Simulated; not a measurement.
# Charge state 0 of O_i (void) in C (Fd-3m)

How does the lattice of C (Fd-3m) respond to O_i (void) at charge 0, and which states lie at the filling edge? The model is a cell of 128 host atoms with 1 O put in.

Method: plane-wave PAW DFT, PBEsol; relaxation and single points of a defect supercell.

## (1) The structure

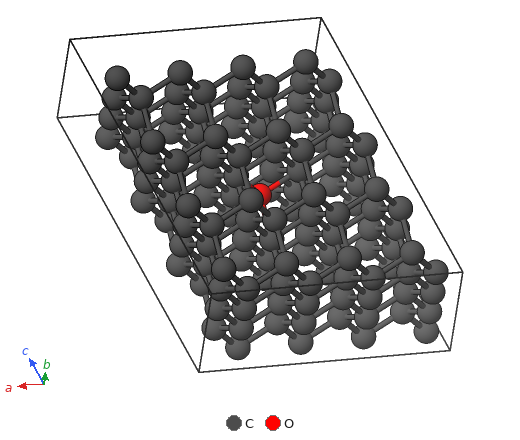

Start, viewed from a free direction; carbon dark grey, oxygen red.

The cell holds 129 atoms: 128 C and 1 O. Cell: a = 10.052 Å, b = 10.052 Å, c = 10.052 Å, α = 60.0°, β = 60.0°, γ = 60.0°. It derives from C (space group Fd-3m). Nearest the centre at fractional (0.188, 0.688, 0.688): O129 at 0.00 Å, C61 at 1.54 Å, C55 at 1.54 Å, C31 at 1.54 Å, C63 at 1.54 Å, C54 at 1.78 Å, C56 at 1.78 Å, C62 at 1.78 Å.

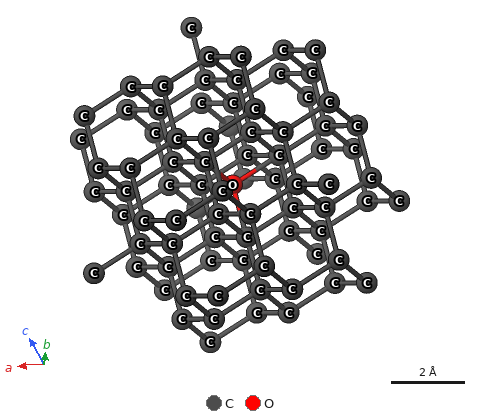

The atoms within 5 Å of the centre.

Known beforehand: the electronic dielectric constant, 5.87, and the static one, 5.87, from a response run on this crystal (DFPT, PBEsol) at that run's own cell.

The cell's shortest repeat is 10.1 Å.

## (2) Geometry, PBEsol

Random displacements of about 0.05 Å break the site symmetry at the start, so that the relaxation can reach a distorted minimum if there is one. Forces are taken at one point at (¼, ¼, ¼).

Input file q0.relax/input.yaml:

```yaml
crystal:
  lattice:
    - [0.0, 1.77688093, 1.77688093]
    - [1.77688093, 0.0, 1.77688093]
    - [1.77688093, 1.77688093, 0.0]
  atoms:
    - { symbol: C, position: [0.0, 0.0, 0.0] }
    - { symbol: C, position: [0.25, 0.25, 0.25] }
  supercell: [4, 4, 4]
  defects: [{ interstitial: { symbol: O, position: [0.1875, 0.6875, 0.6875] } }]
basis:
  ecutwfc: 420
  xc_grid: 2
hamiltonian:
  xc: pbesol
  pseudopotentials: { kind: paw, paw: { folder: soft_1 }, xc_functional: pbe }
kpoints:
  mp_grid: { grid: [1, 1, 1], shift: [0.25, 0.25, 0.25] }
scf:
  occupations: { method: fixed }
  max_iter: 100
output:
  forces: true
  charged_corrections: { epsilon: 5.87, static_epsilon: 5.87 }
relax:
  f_tol: 0.02
  max_steps: 80
  random_displacement: { amplitude: 0.05, seed: 353 }
checkpoint:
  write: "../q0.relax.run"
  compress: false
  write_wavefunctions: true
  write_every: 100000
```

The run is started by

```
> dft run input.yaml --threads 4 --pin off --max-ram 7536MiB --backend cpu --events-out ev --progress --plain --runs-dir out
```

Numbers of over 12 decimals in the logs are rounded to 6 here.

The program printed:

```text
[... repeated set-up lines and file paths are left out, and long positions are rounded to six places ...]
Engine: dft, aarch64-unknown-linux-gnu
Pseudopotentials: kind: paw
Pseudopotential: C, paw, valence charge 4, recommended cutoff 420 eV (normal), soft_1/C.paw
Pseudopotential: O, paw, valence charge 6, recommended cutoff 420 eV (normal), soft_1/O.paw
Functional definition: PBEsol
  exchange = pbesol_x
  correlation = pbesol_c
Crystal: 129 atoms, lattice volume = 718.100 Å³
Basis set: ecut = 420 eV, 14163 PW (Γ), exchange–correlation on 144×144×144 points (8 copies of the dense FFT grid, shifted against one another)
Bands: 388, of which v1, the nominal top of the filled ones, is band 259 counted from 1 (258 counted from 0)
Symmetry: 1 space group operations
k-points: 1
Non-local potential: C, projectors of the file, l = 0: 2, l = 1: 2, l = 2: 1
Non-local potential: O, projectors of the file, l = 0: 2, l = 1: 2, l = 2: 1
PAW form: soft (Blöchl's): semilocal exchange-correlation on the pseudo side does not see the compensation charge
PAW frozen core: C, regenerated for the run's functional, and the local potential with it (the file was generated under x = pbe(κ = 0.804, μ = 0.219515), c = pbe(β = 0.066725))
PAW frozen core: O, regenerated for the run's functional, and the local potential with it (the file was generated under x = pbe(κ = 0.804, μ = 0.219515), c = pbe(β = 0.066725))
PAW one-centre angular grid: C, 110 points (default); XC on 64 Gauss nodes
PAW one-centre angular grid: O, 110 points (default); XC on 64 Gauss nodes
Initial density: superposition of atomic densities (chi_scale 0.1, normalization cell, long waves kept (reshape's long-wave potential 0.43 eV rms))
Initial wavefunctions: pseudopotential atomic-orbital guess
Functional: x = pbesol(κ = 0.804, μ = 0.123457), c = pbesol(β = 0.046)
SCF iter   1: F=—  HF=-32142.295432 eV  |F-HF|=—  |Δ(HF+E_count)|=         —  Δρ=1.45e-1  dr2=1.25e2  ethr=3.10e-3  ⟨swp⟩=4.0  Hψ=1314  notcnv=0  defer=125
preconditioner: auto → Resta (q_TF=auto, 2.584 Å⁻¹)  ε∞=4.4  [insulator: Δε(μ)=0.192 eV  Ē_g=17.212 eV  n_scr=180 (ndim 8)  ℏωp=31.5 eV  f_vac=0.000  ε∞_Penn≈4.4]
SCF iter   2: F=—  HF=-32111.835441 eV  |F-HF|=—  |Δ(HF+E_count)|=    3.05e1  Δρ=8.40e-2  dr2=3.43e1  ethr=3.10e-3  ⟨swp⟩=4.0  Hψ=671  notcnv=0  defer=124
SCF iter   3: F=—  HF=-32103.047707 eV  |F-HF|=—  |Δ(HF+E_count)|=    8.79e0  Δρ=5.24e-2  dr2=1.70e1  ethr=3.10e-3  ⟨swp⟩=4.0  Hψ=672  notcnv=0  defer=125
SCF iter   4: F=—  HF=-32099.503075 eV  |F-HF|=—  |Δ(HF+E_count)|=    3.54e0  Δρ=2.06e-2  dr2=1.15e0  ethr=3.10e-3  ⟨swp⟩=5.0  Hψ=666  notcnv=0  defer=123
SCF iter   5: F=—  HF=-32099.794481 eV  |F-HF|=—  |Δ(HF+E_count)|=   2.91e-1  Δρ=2.51e-2  dr2=1.97e0  ethr=2.22e-4  ⟨swp⟩=3.0  Hψ=660  notcnv=0  defer=127
SCF iter   6: F=—  HF=-32099.500870 eV  |F-HF|=—  |Δ(HF+E_count)|=   2.94e-1  Δρ=1.82e-2  dr2=8.95e-1  ethr=2.22e-4  ⟨swp⟩=3.0  Hψ=530  notcnv=0  defer=127
SCF iter   7: F=—  HF=-32099.431629 eV  |F-HF|=—  |Δ(HF+E_count)|=   6.92e-2  Δρ=1.87e-2  dr2=9.59e-1  ethr=1.73e-4  ⟨swp⟩=2.0  Hψ=397  notcnv=0  defer=127
SCF iter   8: F=—  HF=-32099.456742 eV  |F-HF|=—  |Δ(HF+E_count)|=   2.51e-2  Δρ=1.35e-2  dr2=4.96e-1  ethr=1.73e-4  ⟨swp⟩=2.0  Hψ=268  notcnv=0  defer=121
SCF iter   9: F=—  HF=-32099.443244 eV  |F-HF|=—  |Δ(HF+E_count)|=   1.35e-2  Δρ=1.30e-2  dr2=4.54e-1  ethr=9.57e-5  ⟨swp⟩=1.0  Hψ=267  notcnv=0  defer=121
SCF iter  10: F=—  HF=-32099.415725 eV  |F-HF|=—  |Δ(HF+E_count)|=   2.75e-2  Δρ=1.08e-2  dr2=3.20e-1  ethr=8.77e-5  ⟨swp⟩=2.0  Hψ=268  notcnv=0  defer=121
SCF iter  11: F=—  HF=-32099.433494 eV  |F-HF|=—  |Δ(HF+E_count)|=   1.78e-2  Δρ=1.48e-2  dr2=5.83e-1  ethr=6.18e-5  ⟨swp⟩=2.0  Hψ=268  notcnv=0  defer=121
SCF iter  12: F=—  HF=-32099.421788 eV  |F-HF|=—  |Δ(HF+E_count)|=   1.17e-2  Δρ=1.37e-2  dr2=4.93e-1  ethr=6.18e-5  ⟨swp⟩=1.0  Hψ=267  notcnv=0  defer=121
SCF iter  13: F=—  HF=-32099.411251 eV  |F-HF|=—  |Δ(HF+E_count)|=   1.05e-2  Δρ=8.02e-3  dr2=1.74e-1  ethr=6.18e-5  ⟨swp⟩=1.0  Hψ=267  notcnv=0  defer=121
SCF iter  14: F=—  HF=-32099.425718 eV  |F-HF|=—  |Δ(HF+E_count)|=   1.45e-2  Δρ=1.72e-2  dr2=8.02e-1  ethr=3.35e-5  ⟨swp⟩=2.0  Hψ=268  notcnv=0  defer=121  recentre
SCF iter  15: F=—  HF=-32099.408687 eV  |F-HF|=—  |Δ(HF+E_count)|=   1.70e-2  Δρ=4.85e-3  dr2=6.28e-2  ethr=3.35e-5  ⟨swp⟩=1.0  Hψ=267  notcnv=0  defer=121
SCF iter  16: F=—  HF=-32099.408859 eV  |F-HF|=—  |Δ(HF+E_count)|=   1.72e-4  Δρ=9.75e-3  dr2=2.55e-1  ethr=1.21e-5  ⟨swp⟩=1.0  Hψ=267  notcnv=0  defer=121  recentre
SCF iter  17: F=—  HF=-32099.408685 eV  |F-HF|=—  |Δ(HF+E_count)|=   1.73e-4  Δρ=5.90e-3  dr2=9.00e-2  ethr=1.21e-5  ⟨swp⟩=1.0  Hψ=267  notcnv=0  defer=121
SCF iter  18: F=—  HF=-32099.408218 eV  |F-HF|=—  |Δ(HF+E_count)|=   4.67e-4  Δρ=1.94e-3  dr2=1.01e-2  ethr=1.21e-5  ⟨swp⟩=1.0  Hψ=267  notcnv=0  defer=121
SCF iter  19: F=—  HF=-32099.408717 eV  |F-HF|=—  |Δ(HF+E_count)|=   4.99e-4  Δρ=4.13e-3  dr2=4.49e-2  ethr=1.95e-6  ⟨swp⟩=1.0  Hψ=267  notcnv=0  defer=121  recentre
SCF iter  20: F=—  HF=-32099.408785 eV  |F-HF|=—  |Δ(HF+E_count)|=   6.86e-5  Δρ=3.00e-3  dr2=2.58e-2  ethr=1.95e-6  ⟨swp⟩=1.0  Hψ=267  notcnv=0  defer=121
SCF iter  21: F=—  HF=-32099.408716 eV  |F-HF|=—  |Δ(HF+E_count)|=   6.91e-5  Δρ=6.59e-3  dr2=1.18e-1  ethr=1.95e-6  ⟨swp⟩=1.0  Hψ=267  notcnv=0  defer=121  recentre
SCF iter  22: F=—  HF=-32099.409363 eV  |F-HF|=—  |Δ(HF+E_count)|=   6.47e-4  Δρ=6.89e-3  dr2=1.27e-1  ethr=1.95e-6  ⟨swp⟩=1.0  Hψ=267  notcnv=0  defer=121
SCF iter  23: F=—  HF=-32099.408248 eV  |F-HF|=—  |Δ(HF+E_count)|=   1.12e-3  Δρ=3.58e-3  dr2=3.43e-2  ethr=1.95e-6  ⟨swp⟩=1.0  Hψ=267  notcnv=0  defer=121
SCF iter  24: F=—  HF=-32099.407789 eV  |F-HF|=—  |Δ(HF+E_count)|=   4.59e-4  Δρ=1.06e-3  dr2=3.21e-3  ethr=1.95e-6  ⟨swp⟩=1.0  Hψ=267  notcnv=0  defer=121
SCF iter  25: F=—  HF=-32099.406834 eV  |F-HF|=—  |Δ(HF+E_count)|=   9.56e-4  Δρ=1.87e-3  dr2=9.23e-3  ethr=6.20e-7  ⟨swp⟩=1.0  Hψ=388  notcnv=0  defer=121
SCF iter  26: F=—  HF=-32099.406868 eV  |F-HF|=—  |Δ(HF+E_count)|=   3.45e-5  Δρ=4.90e-3  dr2=6.48e-2  ethr=6.20e-7  ⟨swp⟩=1.0  Hψ=267  notcnv=0  defer=121  recentre
SCF iter  27: F=—  HF=-32099.406802 eV  |F-HF|=—  |Δ(HF+E_count)|=   6.62e-5  Δρ=3.10e-3  dr2=2.60e-2  ethr=6.20e-7  ⟨swp⟩=1.0  Hψ=267  notcnv=0  defer=121
SCF iter  28: F=—  HF=-32099.406805 eV  |F-HF|=—  |Δ(HF+E_count)|=   2.94e-6  Δρ=2.80e-3  dr2=2.10e-2  ethr=6.20e-7  ⟨swp⟩=1.0  Hψ=267  notcnv=0  defer=121
SCF iter  29: F=—  HF=-32099.406755 eV  |F-HF|=—  |Δ(HF+E_count)|=   4.93e-5  Δρ=1.62e-4  dr2=6.45e-5  ethr=6.20e-7  ⟨swp⟩=1.0  Hψ=267  notcnv=0  defer=121
[...]
relax step   7: F+E_penalty+E_count = -32117.49452824 eV  Δ(F+E_penalty+E_count) = -3.472e0 eV  max|allowed force component| = 7.955e0 eV/Å  Δτ_max = 0.1971 Å  (5 SCF iters, dr2 threshold 1.00e-4 eV, accepted)
relax step   8: F+E_penalty+E_count = -32119.76401820 eV  Δ(F+E_penalty+E_count) = -2.269e0 eV  max|allowed force component| = 5.852e0 eV/Å  Δτ_max = 0.1915 Å  (5 SCF iters, dr2 threshold 1.00e-4 eV, accepted)
relax step   9: F+E_penalty+E_count = -32120.34627306 eV  Δ(F+E_penalty+E_count) = -5.823e-1 eV  max|allowed force component| = 2.660e0 eV/Å  Δτ_max = 0.2000 Å  (5 SCF iters, dr2 threshold 1.00e-4 eV, accepted)
relax step  10: F+E_penalty+E_count = -32120.66819680 eV  Δ(F+E_penalty+E_count) = -3.219e-1 eV  max|allowed force component| = 2.068e0 eV/Å  Δτ_max = 0.1113 Å  (5 SCF iters, dr2 threshold 1.00e-4 eV, accepted)
relax step  11: F+E_penalty+E_count = -32120.74639241 eV  Δ(F+E_penalty+E_count) = -7.820e-2 eV  max|allowed force component| = 8.352e-1 eV/Å  Δτ_max = 0.0495 Å  (5 SCF iters, dr2 threshold 1.00e-4 eV, accepted)
relax step  12: F+E_penalty+E_count = -32120.75126922 eV  Δ(F+E_penalty+E_count) = -4.877e-3 eV  max|allowed force component| = 4.826e-1 eV/Å  Δτ_max = 0.1122 Å  (5 SCF iters, dr2 threshold 1.00e-4 eV, accepted)
relax step  13: F+E_penalty+E_count = -32120.76159431 eV  Δ(F+E_penalty+E_count) = -1.033e-2 eV  max|allowed force component| = 1.523e-1 eV/Å  Δτ_max = 0.2000 Å  (5 SCF iters, dr2 threshold 3.80e-5 eV, accepted)
relax step  14: F+E_penalty+E_count = -32120.55207397 eV  Δ(F+E_penalty+E_count) = +2.095e-1 eV  max|allowed force component| = 5.863e-1 eV/Å  Δτ_max = 0.2000 Å  (6 SCF iters, dr2 threshold 2.31e-6 eV, rejected (line search))
relax step  15: F+E_penalty+E_count = -32120.75310317 eV  Δ(F+E_penalty+E_count) = +8.491e-3 eV  max|allowed force component| = 2.873e-1 eV/Å  Δτ_max = 0.1000 Å  (7 SCF iters, rejected (line search))
relax step  16: F+E_penalty+E_count = -32120.76578701 eV  Δ(F+E_penalty+E_count) = -4.193e-3 eV  max|allowed force component| = 2.869e-1 eV/Å  Δτ_max = 0.0488 Å  (6 SCF iters, accepted)
relax step  17: F+E_penalty+E_count = -32120.76303145 eV  Δ(F+E_penalty+E_count) = +2.756e-3 eV  max|allowed force component| = 6.787e-1 eV/Å  Δτ_max = 0.0960 Å  (5 SCF iters, dr2 threshold 8.20e-6 eV, rejected (line search))
relax step  18: F+E_penalty+E_count = -32120.77021542 eV  Δ(F+E_penalty+E_count) = -4.428e-3 eV  max|allowed force component| = 1.139e-1 eV/Å  Δτ_max = 0.0480 Å  (6 SCF iters, accepted)
relax step  19: F+E_penalty+E_count = -32120.77506029 eV  Δ(F+E_penalty+E_count) = -4.845e-3 eV  max|allowed force component| = 1.567e-1 eV/Å  Δτ_max = 0.0500 Å  (5 SCF iters, dr2 threshold 2.05e-6 eV, accepted)
relax step  20: F+E_penalty+E_count = -32120.78406822 eV  Δ(F+E_penalty+E_count) = -9.008e-3 eV  max|allowed force component| = 1.217e-1 eV/Å  Δτ_max = 0.0750 Å  (5 SCF iters, dr2 threshold 3.87e-6 eV, accepted)
relax step  21: F+E_penalty+E_count = -32120.78590205 eV  Δ(F+E_penalty+E_count) = -1.834e-3 eV  max|allowed force component| = 4.837e-2 eV/Å  Δτ_max = 0.0412 Å  (4 SCF iters, dr2 threshold 8.92e-6 eV, accepted)
relax step  22: F+E_penalty+E_count = -32120.78590972 eV  Δ(F+E_penalty+E_count) = -7.665e-6 eV  max|allowed force component| = 2.882e-2 eV/Å  Δτ_max = 0.0047 Å  (4 SCF iters, accepted)
relax step  23: F+E_penalty+E_count = -32120.78605687 eV  Δ(F+E_penalty+E_count) = -1.472e-4 eV  max|allowed force component| = 5.236e-2 eV/Å  Δτ_max = 0.0016 Å  (4 SCF iters, accepted)
relax step  24: F+E_penalty+E_count = -32120.78590426 eV  Δ(F+E_penalty+E_count) = +1.526e-4 eV  max|allowed force component| = 7.807e-2 eV/Å  Δτ_max = 0.0037 Å  (4 SCF iters, dr2 threshold 9.73e-7 eV, rejected (line search))
SCF iter   1: F=—  HF=-32120.786856 eV  |F-HF|=—  |Δ(HF+E_count)|=         —  Δρ=1.77e-4  dr2=1.15e-4  ethr=2.48e-7  ⟨swp⟩=5.0  Hψ=744  notcnv=0  defer=127
SCF iter   2: F=—  HF=-32120.786835 eV  |F-HF|=—  |Δ(HF+E_count)|=   2.08e-5  Δρ=7.46e-5  dr2=1.79e-5  ethr=2.22e-8  ⟨swp⟩=2.0  Hψ=655  notcnv=0  defer=120
SCF iter   3: F=—  HF=-32120.786113 eV  |F-HF|=—  |Δ(HF+E_count)|=   7.22e-4  Δρ=2.14e-5  dr2=1.47e-6  ethr=3.46e-9  ⟨swp⟩=2.0  Hψ=525  notcnv=0  defer=120
SCF iter   4: F=-32120.786113 eV  HF=-32120.786113 eV  |F-HF|=1.34e-8  |Δ(HF+E_count)|=   4.27e-7  Δρ=3.05e-6  dr2=4.93e-8  ethr=1.93e-11  ⟨swp⟩=3.0  Hψ=1284  notcnv=0
SCF 25 converged in 4 iterations: F = -32120.786113 eV  dr2 = 4.93e-8
relax step  25: F+E_penalty+E_count = -32120.78611255 eV  Δ(F+E_penalty+E_count) = -5.568e-5 eV  max|allowed force component| = 1.079e-2 eV/Å  Δτ_max = 0.0018 Å  (4 SCF iters, accepted)
NSCF: frozen V_eff on 1 k-points
the band table was solved once a step of the walk had ended and its energy, with any forces and stress, was formed, with the checks that follow a solve (1819 applications of the Hamiltonian). They found nothing against the state; [...]
SCF converged after 4 iterations
Free energy (F): -32120.786113 eV
Harris-Foulkes:  -32120.786113 eV  (|F-HF|=1.34e-8)
Internal energy: -32120.786113 eV  (E = F + TS)
E sigma→0 (E₀):  -32120.786113 eV
Fermi energy:    13.419801 eV
--- Per-component energies (eV) ---
  E_band       = 2342.128420
  E_kinetic    = 11747.730055
  E_local      = -7388.757809  (includes V_loc(G=0)·N_el)
  E_nonlocal   = 3000.970820
  E_hartree    = 1832.211284
  E_xc         = -6155.669629
  E_vxc        = -7630.196154  (∫ρ·V_xc dr)
  E_paw        = -12462.403029  (= ΣΔE_a)
  E_vpaw       = -1052.046180  (= ΣTr[D̂ρ^β])
  E_aug_tail   = 0.003456  (compensation charges beyond the density's cutoff)
  E_ewald      = -22697.607411
  E_core_change = 2.736150  (= ΣΔE_core)
  E_smearing   = -0.000000  (= −TS)
  E_closure    = -0.000000  (closes the sum)
  Σ components = -32120.786113   (vs F -32120.786113, Δ=0.00e0)
--- Forces (eV/Å), atoms counted from 1 ---
  atom   1  C      0.00158458     0.00119352     0.00645527
  atom   2  C     -0.00101535     0.00081573    -0.00929641
  [... 27 atoms left out ...]
  atom  30  C      0.00155941    -0.00543286    -0.00471792
  atom  31  C      0.00167495    -0.00961877     0.00547390
  atom  32  C     -0.00610117     0.00133741    -0.00219135
  [... 21 atoms left out ...]
  atom  54  C     -0.00145036     0.00067157    -0.00287604
  atom  55  C      0.00166655    -0.00035695     0.00458179
  atom  56  C     -0.00300666    -0.00382656    -0.00135332
  [... 4 atoms left out ...]
  atom  61  C      0.00215774     0.00519096     0.00105907
  atom  62  C     -0.00602523    -0.00098982    -0.00136451
  atom  63  C      0.00378368     0.00204087     0.00151907
  [... 65 atoms left out ...]
  atom 129  O      0.00013010     0.00095427     0.00286183
  max |Σ_I F_I| component: 9.58e-5 eV/Å
--- Band table (eV) ---
  k-point 0: bands = ["-11.4700", "-7.8944", "-7.0826", "-6.7431", [... 380 left out ...] "24.5645", "24.5813", "24.5957", "24.6248"]
--- Relaxed structure (25 steps of the walk, 21 accepted, 0 SCFs on fresh bases) ---
  F+E_penalty+E_count = -32120.78611255 eV   max|allowed force component| = 1.079e-2 eV/Å
  atoms:
    - { symbol: C, position: [0.000518, -0.000490, 0.000289] }
    - { symbol: C, position: [0.063512, 0.063136, 0.060695] }
    [... 27 atoms left out ...]
    - { symbol: C, position: [0.078877, 0.829561, 0.513489] }
    - { symbol: C, position: [-0.016896, 0.733754, 0.800350] }
    - { symbol: C, position: [0.057173, 0.810321, 0.830093] }
    [... 21 atoms left out ...]
    - { symbol: C, position: [0.313211, 0.564726, 0.559432] }
    - { symbol: C, position: [0.247935, 0.499426, 0.754377] }
    - { symbol: C, position: [0.311395, 0.561973, 0.814436] }
    [... 4 atoms left out ...]
    - { symbol: C, position: [0.264892, 0.756167, 0.475026] }
    - { symbol: C, position: [0.312000, 0.813743, 0.559003] }
    - { symbol: C, position: [0.246723, 0.748857, 0.751515] }
    [... 65 atoms left out ...]
    - { symbol: O, position: [0.078226, 0.734360, 0.656917] }
```

It took 6.1 min on 4 threads of Arm Neoverse V1, shared host; peak memory 1.9 GiB.

Relaxation path (22 of 25):

```tsv
step	energy less that of the first step (eV)	largest force component (eV/Å)
1	0.0000	6.4917
2	-7.9685	3.3572
3	-9.8894	1.8389
4	-10.5627	4.1023
6	-14.6158	11.0611
7	-18.0878	7.9550
8	-20.3573	5.8522
9	-20.9395	2.6599
10	-21.2614	2.0677
11	-21.3396	0.8352
12	-21.3445	0.4826
14	-21.1453	0.5863
15	-21.3464	0.2873
16	-21.3590	0.2869
17	-21.3563	0.6787
18	-21.3635	0.1139
19	-21.3683	0.1567
20	-21.3773	0.1217
22	-21.3792	0.0288
23	-21.3793	0.0524
24	-21.3792	0.0781
25	-21.3794	0.0108
```

Relaxation steps 14, 15, 17, 24 were tried and not accepted.

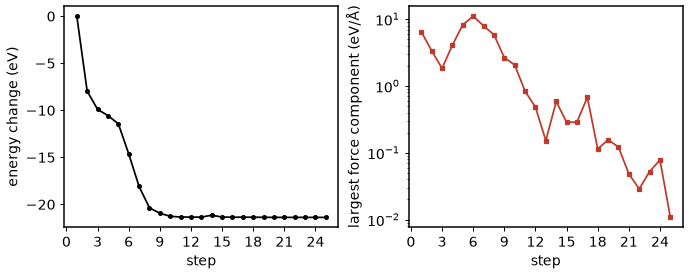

Energy and largest force along the relaxation.

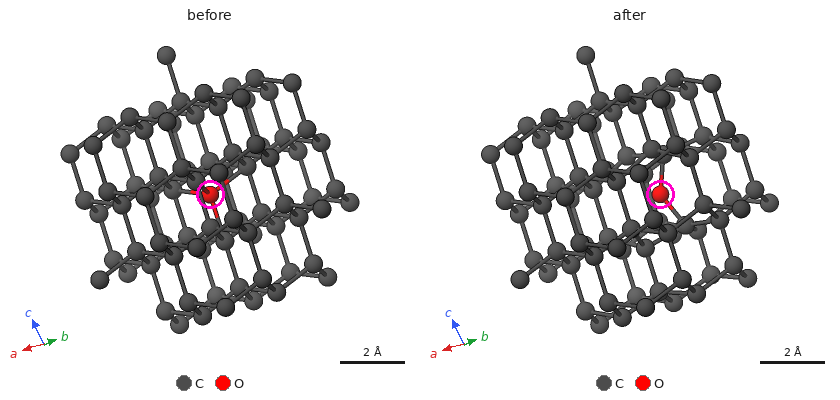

Before and after: the atoms that start within 5 Å of the centre. O129, which moves most, is ringed if it is among them.

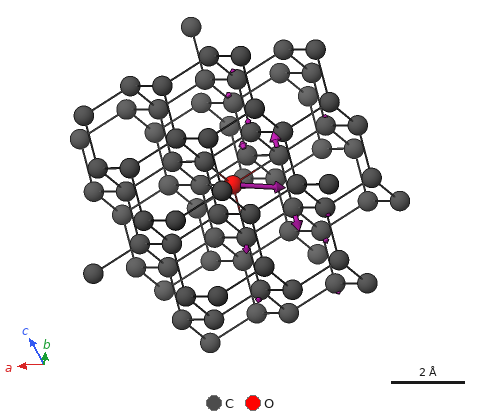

Displacements in the relaxation from the typed sites near the centre, exaggerated, the mean shift taken out; the longest in the cell stands for 1.09 Å.

The atoms that moved most (Å, from the sites as typed, ahead of the random displacement, the mean shift of all atoms taken out):

```tsv
atom	dx	dy	dz	length
O129	0.114	-0.996	-0.441	1.095
C31	0.240	0.236	-0.233	0.410
C30	-0.229	-0.233	0.240	0.406
C24	0.080	0.143	-0.145	0.219
C61	-0.136	-0.073	0.152	0.216
C32	0.108	0.086	-0.051	0.147
C29	-0.079	-0.101	0.058	0.140
C17	0.032	0.098	-0.090	0.137
```

The largest force component ends at 0.0108 eV/Å, within the tolerance of 0.02 eV/Å. The energy fell by 21.38 eV, counted from the randomly displaced start.

Neighbours of O129 at the end:

```tsv
atom	distance (Å)
C31	1.269
C30	1.269
C24	1.868
C61	1.868
C29	2.111
C32	2.111
C54	2.185
C55	2.185
```

Among the bonds that opened: C30–C31 1.54 to 2.35 Å.

Among the atoms that came to bonding distance: C30–O129 1.27 Å (from 1.78).

(Continued in part 2 of 2.)

[Logs are printed without paths, hosts, clocks, repeated set-up lines and the standing remarks that a program may print on its own settings, such as how far it seeks lower states.]

[Hosts, paths, dates, database ids (printed as entryN), source tags and the programs' standing remarks are cut or masked in the printed files.]

[A defect's name tells the site on which it was built; relaxed atoms can leave that site.]

[For some hosts the program warned that the k-mesh of the response run may be too coarse for force constants and the static dielectric constant; such warnings are not shown here.]
